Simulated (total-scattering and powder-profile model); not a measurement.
# A simulated diffractometer scan of RuSe₂

RuSe₂ in the cubic space group Pa3̄, a = 5.934 Å. The scan is simulated, not measured: kinematic lines for X-rays of 0.4138 Å, an instrument's peak width, crystallites of 40 nm and a microstrain of 0.05 %, a background and counting noise; each point is the mean of eight steps.

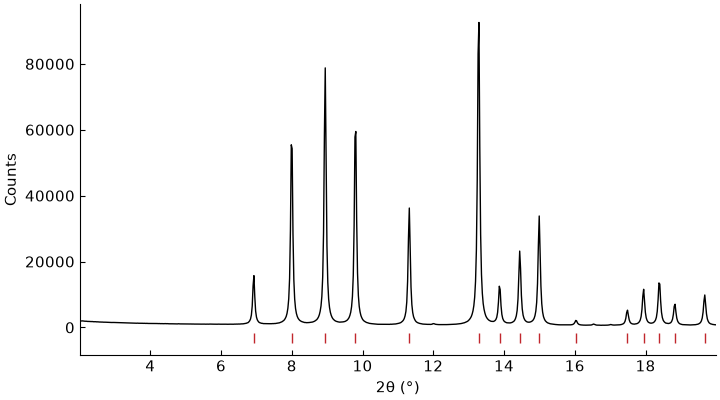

The ticks mark the lines that reach 0.4 % of the strongest; all 14 that reach 3 % of the strongest form maxima of their own. The highest peak, at 13.28°, is (311) with d = 1.789 Å.
